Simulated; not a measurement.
# Geometry relaxation, with input and output: NiSnBi (part 1 of 3)

- system: NiSnBi (Pnma, 12 atoms in the cell)
- method: DFT PBEsol, scalar-relativistic, plane waves, PAW, no spin polarisation

The structure derives from a Materials Project entry. It belongs to a series of runs on one base structure; here: Lu -> Bi on all its sites, cell and atoms relaxed.

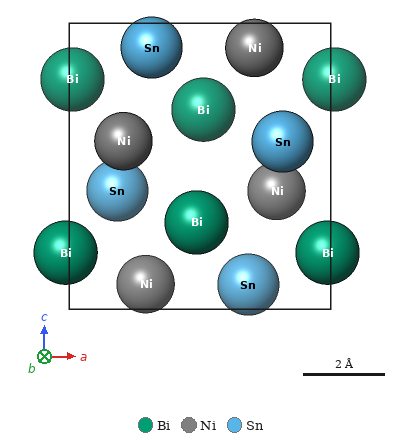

The structure as given in the input (spheres-only view of the cell of the calculation, along the b axis). An atom can appear more than once, as a periodic image.

**Input**
```yaml
crystal:
  lattice:
    - [6.4672503444, 0.0, 0.0]
    - [0.0, 4.0932530872, 0.0]
    - [0.0, 0.0, 7.0621060173]
  atoms:
    - { symbol: Bi, position: [0.5130636334, 0.75, 0.6971933441] }
    - { symbol: Bi, position: [0.0130636334, 0.75, 0.8028066559] }
    - { symbol: Bi, position: [0.9869363666, 0.25, 0.1971933441] }
    - { symbol: Bi, position: [0.4869363666, 0.25, 0.3028066559] }
    - { symbol: Ni, position: [0.2076961805, 0.25, 0.5870076541] }
    - { symbol: Ni, position: [0.7076961805, 0.25, 0.9129923459] }
    - { symbol: Ni, position: [0.2923038195, 0.75, 0.0870076541] }
    - { symbol: Ni, position: [0.7923038195, 0.75, 0.4129923459] }
    - { symbol: Sn, position: [0.8152863952, 0.25, 0.5855709857] }
    - { symbol: Sn, position: [0.3152863952, 0.25, 0.9144290143] }
    - { symbol: Sn, position: [0.6847136048, 0.75, 0.0855709857] }
    - { symbol: Sn, position: [0.1847136048, 0.75, 0.4144290143] }
basis:
  ecutwfc: 420
kpoints:
  mp_grid: { grid: [4, 6, 4] }
hamiltonian:
  xc: pbesol
scf:
  occupations: { method: gaussian, width: 0.1 }
output:
  forces: true
  stress: true
  eigenvalues: true
relax:
  adjacent_minimum: "off"
  f_tol: 0.05
  max_steps: 50
  cell: { stress_tol: 0.5 }
```

Run on 8 threads of Intel Xeon @ 2.50GHz (Skylake/Cascade Lake), 32 GiB of memory available, shared host.

Command:
```bash
dft run input.yaml --threads 8 --pin off --max-ram 14336MiB --backend cpu --events-out ev --progress --plain --runs-dir out
```

**Log**
```
Engine: dft, x86_64-unknown-linux-gnu
Pseudopotentials: kind: paw
Pseudopotential: Bi, paw, valence charge 15, recommended cutoff 420 eV (normal), Bi.paw
Pseudopotential: Ni, paw, valence charge 18, recommended cutoff 420 eV (normal), Ni.paw
Pseudopotential: Sn, paw, valence charge 14, recommended cutoff 420 eV (normal), Sn.paw
Functional definition: PBEsol
  exchange = pbesol_x
  correlation = pbesol_c
Crystal: 12 atoms, lattice volume = 186.949 Å³
Basis set: ecut = 420 eV, 3631 PW (Γ), exchange–correlation on 90×60×96 points (8 copies of the dense FFT grid, shifted against one another)
Bands: 113, of which v1, the nominal top of the filled ones, is band 94 counted from 1 (93 counted from 0)
Symmetry: 8 space group operations
Space group: Pnma (ITA 62), of the structure as read, at distance tolerance 5.7e-5 Å
k-points: 36 of 96
Non-local potential: Bi, projectors of the file, l = 0: 2, l = 1: 2, l = 2: 2, l = 3: 2
Non-local potential: Ni, projectors of the file, l = 0: 3, l = 1: 2, l = 2: 3, l = 3: 1
Non-local potential: Sn, projectors of the file, l = 0: 2, l = 1: 2, l = 2: 2, l = 3: 2
PAW form: soft (Blöchl's): semilocal exchange-correlation on the pseudo side does not see the compensation charge
PAW frozen core: Bi, regenerated for the run's functional, and the local potential with it (the file was generated under x = pbe(κ = 0.804, μ = 0.2195149727645171), c = pbe(β = 0.06672455060314922))
PAW frozen core: Ni, regenerated for the run's functional, and the local potential with it (the file was generated under x = pbe(κ = 0.804, μ = 0.2195149727645171), c = pbe(β = 0.06672455060314922))
PAW frozen core: Sn, regenerated for the run's functional, and the local potential with it (the file was generated under x = pbe(κ = 0.804, μ = 0.2195149727645171), c = pbe(β = 0.06672455060314922))
PAW one-centre angular grid: Bi, 590 points (default); XC on 64 Gauss nodes
PAW one-centre angular grid: Ni, 590 points (default); XC on 64 Gauss nodes
PAW one-centre angular grid: Sn, 590 points (default); XC on 64 Gauss nodes
Initial density: superposition of atomic densities (neutral atoms: chi_scale 0, normalization atom), corrected by the library's trained network
Initial wavefunctions: pseudopotential atomic-orbital guess
Functional: x = pbesol(κ = 0.804, μ = 0.12345679012345678), c = pbesol(β = 0.046)
SCF iter   1: F=—  HF=-95977.687011 eV  |F-HF|=—  |Δ(HF+E_count)|=         —  Δρ=2.01e-2  dr2=4.62e-1  ethr=1.77e-3  ⟨swp⟩=5.8  Hψ=16119  notcnv=0  defer=134
preconditioner: auto → Kerker (q_TF=auto, 2.731 Å⁻¹)  [metal: Δε(μ)=0.043 eV  Ē_g=17.875 eV  σ=0.100 eV  W_gap=0.24  n_scr=68 (ndim 8)  ℏωp=33.9 eV  f_vac=0.000  D(μ)=5.45/eV (n_scr^D=38)]
SCF iter   2: F=—  HF=-95977.634055 eV  |F-HF|=—  |Δ(HF+E_count)|=   5.30e-2  Δρ=5.15e-3  dr2=3.63e-2  ethr=2.46e-4  ⟨swp⟩=2.0  Hψ=5290  notcnv=0  defer=392
SCF iter   3: F=—  HF=-95977.629038 eV  |F-HF|=—  |Δ(HF+E_count)|=   5.02e-3  Δρ=1.57e-3  dr2=4.66e-3  ethr=1.93e-5  ⟨swp⟩=1.7  Hψ=4817  notcnv=0  defer=392
SCF iter   4: F=—  HF=-95977.628160 eV  |F-HF|=—  |Δ(HF+E_count)|=   8.78e-4  Δρ=3.39e-4  dr2=2.67e-4  ethr=2.48e-6  ⟨swp⟩=2.1  Hψ=4971  notcnv=0  defer=392
SCF iter   5: F=—  HF=-95977.628148 eV  |F-HF|=—  |Δ(HF+E_count)|=   1.17e-5  Δρ=1.12e-4  dr2=4.33e-5  ethr=1.42e-7  ⟨swp⟩=2.0  Hψ=6568  notcnv=0  defer=392
SCF iter   6: F=—  HF=-95977.628157 eV  |F-HF|=—  |Δ(HF+E_count)|=   8.69e-6  Δρ=2.86e-5  dr2=3.32e-6  ethr=2.30e-8  ⟨swp⟩=2.0  Hψ=5781  notcnv=0  defer=392
SCF iter   7: F=—  HF=-95977.628157 eV  |F-HF|=—  |Δ(HF+E_count)|=   3.01e-7  Δρ=9.53e-6  dr2=2.43e-7  ethr=1.77e-9  ⟨swp⟩=2.3  Hψ=6017  notcnv=0  defer=392
SCF iter   8: F=-95977.628157 eV  HF=-95977.628157 eV  |F-HF|=7.65e-9  |Δ(HF+E_count)|=   4.69e-8  Δρ=3.07e-6  dr2=1.66e-8  ethr=5.32e-11  ⟨swp⟩=12.1  Hψ=21025  notcnv=0
SCF 1 converged in 8 iterations: F = -95977.628157 eV  dr2 = 1.66e-8
  greatest PAW one-centre occupation: 1.002 electrons in one spin orbital (limit 2), on the Ni atom at site 6 (counted from 0), in its partial waves of l = 1
relax step   1: F+E_penalty+E_count = -95977.62815656 eV  Δ(F+E_penalty+E_count) = +0.000e0 eV  max|allowed force component| = 1.279e0 eV/Å  Δτ_max = 0.0000 Å  P = +53.749 GPa  Ω = 186.949 Å³  (8 SCF iters, dr2 threshold 1.00e-7 eV, accepted)
Crystal: 12 atoms, lattice volume = 214.476 Å³
Basis set: ecut = 420 eV, 4205 PW (Γ), exchange–correlation on 90×60×96 points (8 copies of the dense FFT grid, shifted against one another)
Initial density: handed on by an earlier stage of this run
Initial wavefunctions: those handed on with the density
iter 1 solved again at ethr=1.25e-3 eV; its pass at ethr=3.10e-3 eV (dr2=2.36e0 eV) is discarded
SCF iter   1: F=—  HF=-95984.201580 eV  |F-HF|=—  |Δ(HF+E_count)|=         —  Δρ=3.12e-2  dr2=2.49e0  ethr=1.25e-3  ⟨swp⟩=2.1  Hψ=22810  notcnv=0
preconditioner: auto → Kerker (q_TF=auto, 2.669 Å⁻¹)  [metal: Δε(μ)=0.032 eV  Ē_g=17.179 eV  σ=0.100 eV  W_gap=0.18  n_scr=68 (ndim 8)  ℏωp=31.7 eV  f_vac=0.000  D(μ)=6.31/eV (n_scr^D=42)]
SCF iter   2: F=—  HF=-95984.028043 eV  |F-HF|=—  |Δ(HF+E_count)|=   1.74e-1  Δρ=1.28e-2  dr2=6.53e-1  ethr=1.25e-3  ⟨swp⟩=2.0  Hψ=4709  notcnv=0
SCF iter   3: F=—  HF=-95983.928875 eV  |F-HF|=—  |Δ(HF+E_count)|=   9.92e-2  Δρ=6.77e-3  dr2=1.25e-1  ethr=3.48e-4  ⟨swp⟩=2.0  Hψ=7330  notcnv=0
SCF iter   4: F=—  HF=-95983.913134 eV  |F-HF|=—  |Δ(HF+E_count)|=   1.57e-2  Δρ=9.21e-4  dr2=1.98e-3  ethr=6.66e-5  ⟨swp⟩=1.9  Hψ=5174  notcnv=0
SCF iter   5: F=—  HF=-95983.912665 eV  |F-HF|=—  |Δ(HF+E_count)|=   4.69e-4  Δρ=2.00e-4  dr2=1.17e-4  ethr=1.05e-6  ⟨swp⟩=2.0  Hψ=5666  notcnv=0
SCF iter   6: F=—  HF=-95983.912677 eV  |F-HF|=—  |Δ(HF+E_count)|=   1.18e-5  Δρ=6.39e-5  dr2=1.87e-5  ethr=6.22e-8  ⟨swp⟩=2.0  Hψ=6582  notcnv=0
SCF iter   7: F=—  HF=-95983.912672 eV  |F-HF|=—  |Δ(HF+E_count)|=   5.26e-6  Δρ=2.20e-5  dr2=2.46e-6  ethr=9.95e-9  ⟨swp⟩=2.0  Hψ=6091  notcnv=0
SCF iter   8: F=-95983.912671 eV  HF=-95983.912671 eV  |F-HF|=1.32e-7  |Δ(HF+E_count)|=   5.76e-7  Δρ=7.27e-6  dr2=1.75e-7  ethr=6.38e-10  ⟨swp⟩=11.3  Hψ=21492  notcnv=0
SCF 2 converged in 8 iterations: F = -95983.912671 eV  dr2 = 1.75e-7
[... from here on the iterations of each SCF are left out, up to the last one ...]
relax step   2: F+E_penalty+E_count = -95983.91267100 eV  Δ(F+E_penalty+E_count) = -6.285e0 eV  max|allowed force component| = 6.768e-1 eV/Å  Δτ_max = 0.0419 Å  P = +20.287 GPa  Ω = 214.476 Å³  energy of the carried Pulay correction = -1.994e-2 eV  (8 SCF iters, dr2 threshold 1.20e-6 eV, accepted)
Crystal: 12 atoms, lattice volume = 234.690 Å³
Basis set: ecut = 420 eV, 4589 PW (Γ), exchange–correlation on 90×60×96 points (8 copies of the dense FFT grid, shifted against one another)
preconditioner: auto → Kerker (q_TF=auto, 2.629 Å⁻¹)  [metal: Δε(μ)=0.009 eV  Ē_g=16.699 eV  σ=0.100 eV  W_gap=0.05  n_scr=72 (ndim 8)  ℏωp=30.3 eV  f_vac=0.000  D(μ)=6.28/eV (n_scr^D=42)]
SCF 3 converged in 7 iterations: F = -95986.136931 eV  dr2 = 1.12e-6
relax step   3: F+E_penalty+E_count = -95986.13693080 eV  Δ(F+E_penalty+E_count) = -2.224e0 eV  max|allowed force component| = 4.726e-1 eV/Å  Δτ_max = 0.1075 Å  P = +5.647 GPa  Ω = 234.690 Å³  energy of the carried Pulay correction = -3.293e-2 eV  (7 SCF iters, dr2 threshold 1.20e-6 eV, accepted)
Crystal: 12 atoms, lattice volume = 245.376 Å³
Basis set: ecut = 420 eV, 4773 PW (Γ), exchange–correlation on 90×60×96 points (8 copies of the dense FFT grid, shifted against one another)
preconditioner: auto → Kerker (q_TF=auto, 2.610 Å⁻¹)  [metal: Δε(μ)=0.059 eV  Ē_g=16.513 eV  σ=0.100 eV  W_gap=0.30  n_scr=74 (ndim 8)  ℏωp=29.6 eV  f_vac=0.000  D(μ)=5.86/eV (n_scr^D=38)]
SCF 4 converged in 8 iterations: F = -95987.026422 eV  dr2 = 2.79e-7
relax step   4: F+E_penalty+E_count = -95987.02642212 eV  Δ(F+E_penalty+E_count) = -8.895e-1 eV  max|allowed force component| = 1.595e-1 eV/Å  Δτ_max = 0.1950 Å  P = -0.885 GPa  Ω = 245.376 Å³  energy of the carried Pulay correction = -3.932e-2 eV  (8 SCF iters, dr2 threshold 1.20e-6 eV, accepted)
Crystal: 12 atoms, lattice volume = 245.292 Å³
Basis set: ecut = 420 eV, 4769 PW (Γ), exchange–correlation on 90×60×96 points (8 copies of the dense FFT grid, shifted against one another)
preconditioner: auto → Kerker (q_TF=auto, 2.610 Å⁻¹)  [metal: Δε(μ)=0.038 eV  Ē_g=16.491 eV  σ=0.100 eV  W_gap=0.21  n_scr=74 (ndim 8)  ℏωp=29.6 eV  f_vac=0.000  D(μ)=6.02/eV (n_scr^D=38)]
SCF 5 converged in 6 iterations: F = -95987.082661 eV  dr2 = 6.79e-7
relax step   5: F+E_penalty+E_count = -95987.08266068 eV  Δ(F+E_penalty+E_count) = -5.624e-2 eV  max|allowed force component| = 1.097e-1 eV/Å  Δτ_max = 0.0330 Å  P = -1.042 GPa  Ω = 245.292 Å³  energy of the carried Pulay correction = -3.927e-2 eV  (6 SCF iters, dr2 threshold 1.20e-6 eV, accepted)
Crystal: 12 atoms, lattice volume = 243.960 Å³
Basis set: ecut = 420 eV, 4749 PW (Γ), exchange–correlation on 90×60×96 points (8 copies of the dense FFT grid, shifted against one another)
preconditioner: auto → Kerker (q_TF=auto, 2.612 Å⁻¹)  [metal: Δε(μ)=0.044 eV  Ē_g=16.515 eV  σ=0.100 eV  W_gap=0.24  n_scr=72 (ndim 8)  ℏωp=29.7 eV  f_vac=0.000  D(μ)=5.82/eV (n_scr^D=38)]
SCF 6 converged in 6 iterations: F = -95987.095342 eV  dr2 = 1.81e-7
relax step   6: F+E_penalty+E_count = -95987.09534170 eV  Δ(F+E_penalty+E_count) = -1.268e-2 eV  max|allowed force component| = 1.089e-1 eV/Å  Δτ_max = 0.0140 Å  P = -0.482 GPa  Ω = 243.960 Å³  energy of the carried Pulay correction = -3.849e-2 eV  (6 SCF iters, dr2 threshold 1.20e-6 eV, accepted)
Crystal: 12 atoms, lattice volume = 242.801 Å³
Basis set: ecut = 420 eV, 4727 PW (Γ), exchange–correlation on 90×60×96 points (8 copies of the dense FFT grid, shifted against one another)
preconditioner: auto → Kerker (q_TF=auto, 2.614 Å⁻¹)  [metal: Δε(μ)=0.009 eV  Ē_g=16.533 eV  σ=0.100 eV  W_gap=0.05  n_scr=72 (ndim 8)  ℏωp=29.8 eV  f_vac=0.000  D(μ)=5.94/eV (n_scr^D=38)]
SCF 7 converged in 6 iterations: F = -95987.127840 eV  dr2 = 6.68e-7
relax step   7: F+E_penalty+E_count = -95987.12783952 eV  Δ(F+E_penalty+E_count) = -3.250e-2 eV  max|allowed force component| = 9.290e-2 eV/Å  Δτ_max = 0.0389 Å  P = -0.154 GPa  Ω = 242.801 Å³  energy of the carried Pulay correction = -3.781e-2 eV  (6 SCF iters, dr2 threshold 9.94e-7 eV, accepted)
Crystal: 12 atoms, lattice volume = 239.175 Å³
Basis set: ecut = 420 eV, 4657 PW (Γ), exchange–correlation on 90×60×96 points (8 copies of the dense FFT grid, shifted against one another)
preconditioner: auto → Kerker (q_TF=auto, 2.621 Å⁻¹)  [metal: Δε(μ)=0.015 eV  Ē_g=16.684 eV  σ=0.100 eV  W_gap=0.08  n_scr=72 (ndim 8)  ℏωp=30.0 eV  f_vac=0.000  D(μ)=5.03/eV (n_scr^D=34)]
SCF 8 converged in 9 iterations: F = -95986.935671 eV  dr2 = 2.16e-8
relax step   8: F+E_penalty+E_count = -95986.93567106 eV  Δ(F+E_penalty+E_count) = +1.922e-1 eV  max|allowed force component| = 5.087e-1 eV/Å  Δτ_max = 0.1945 Å  P = +2.471 GPa  Ω = 239.175 Å³  energy of the carried Pulay correction = -3.565e-2 eV  (9 SCF iters, dr2 threshold 5.39e-7 eV, rejected (line search))
Crystal: 12 atoms, lattice volume = 242.693 Å³
preconditioner: auto → Kerker (q_TF=auto, 2.615 Å⁻¹)  [metal: Δε(μ)=0.012 eV  Ē_g=16.551 eV  σ=0.100 eV  W_gap=0.07  n_scr=72 (ndim 8)  ℏωp=29.8 eV  f_vac=0.000  D(μ)=5.21/eV (n_scr^D=38)]
SCF 9 converged in 9 iterations: F = -95987.165086 eV  dr2 = 6.63e-9
relax step   9: F+E_penalty+E_count = -95987.16508598 eV  Δ(F+E_penalty+E_count) = -3.725e-2 eV  max|allowed force component| = 2.097e-2 eV/Å  Δτ_max = 0.0807 Å  P = -0.095 GPa  Ω = 242.693 Å³  energy of the carried Pulay correction = -3.775e-2 eV  (9 SCF iters, accepted)
Basis set: ecut = 420 eV, 4727 PW (Γ), exchange–correlation on 96×60×120 points (8 copies of the dense FFT grid, shifted against one another)
Initial wavefunctions: pseudopotential atomic-orbital guess (no wavefunctions were taken with the density)
preconditioner: auto → Kerker (q_TF=auto, 2.615 Å⁻¹)  [metal: Δε(μ)=0.020 eV  Ē_g=16.548 eV  σ=0.100 eV  W_gap=0.11  n_scr=72 (ndim 8)  ℏωp=29.8 eV  f_vac=0.000  D(μ)=5.13/eV (n_scr^D=38)]
SCF 10 converged in 7 iterations: F = -95987.310321 eV  dr2 = 2.63e-9
relax step  10: F+E_penalty+E_count = -95987.31032062 eV  Δ(F+E_penalty+E_count) = -1.452e-1 eV  max|allowed force component| = 2.165e-2 eV/Å  Δτ_max = 0.0000 Å  P = +0.963 GPa  Ω = 242.693 Å³  stress off target by 1.92e0 GPa  SCF on the basis re-selected at this cell (its energy is not comparable with the rows above)  (7 SCF iters)
basis re-selected at this cell: Δ(F+E_penalty+E_count) = -1.452e-1 eV, ΔP = +1.058 GPa vs the last step (what re-selecting the basis moved, of the pressure what is left beyond the Pulay correction that the steps carried, after the strain that the cell walked since its last selection, with what the two solves' SCF thresholds leave and, on support functions, any second-order correction that the steps lacked; it is no measure of the basis error at this ecutwfc). The dense FFT grid was sized anew with the basis: this SCF ran on 48×30×60 points, the steps before it on 45×30×48, so part of this shift can come from that change (see relax.cell in the input reference). This SCF's stress stands 1.92e0 GPa from its target on what of the cell is left free (relax.cell.stress_tol is 5.00e-1 GPa) and its largest allowed force component is 2.17e-2 eV/Å (relax.f_tol is 5.00e-2 eV/Å): not within both, so this SCF does not close the relaxation
Crystal: 12 atoms, lattice volume = 245.312 Å³
Basis set: ecut = 420 eV, 4777 PW (Γ), exchange–correlation on 96×60×120 points (8 copies of the dense FFT grid, shifted against one another)
preconditioner: auto → Kerker (q_TF=auto, 2.610 Å⁻¹)  [metal: Δε(μ)=0.014 eV  Ē_g=16.504 eV  σ=0.100 eV  W_gap=0.08  n_scr=72 (ndim 8)  ℏωp=29.6 eV  f_vac=0.000  D(μ)=4.78/eV (n_scr^D=26)]
SCF 11 converged in 6 iterations: F = -95987.332593 eV  dr2 = 3.34e-7
relax step  11: F+E_penalty+E_count = -95987.33259294 eV  Δ(F+E_penalty+E_count) = -2.227e-2 eV  max|allowed force component| = 3.480e-2 eV/Å  Δτ_max = 0.0323 Å  P = +0.035 GPa  Ω = 245.312 Å³  energy of the carried Pulay correction = -9.244e-4 eV  (6 SCF iters, dr2 threshold 1.20e-6 eV, accepted)
iter 1 solved again at ethr=2.93e-7 eV; its pass at ethr=3.10e-3 eV (dr2=5.51e-4 eV) is discarded
```

Timing: the PBEsol cell relaxation behind this (12 atoms in its input) took 2 min on 8 threads of Intel Xeon Platinum 8259CL (Skylake/Cascade Lake). The machine was shared with other jobs. The program was a development build.
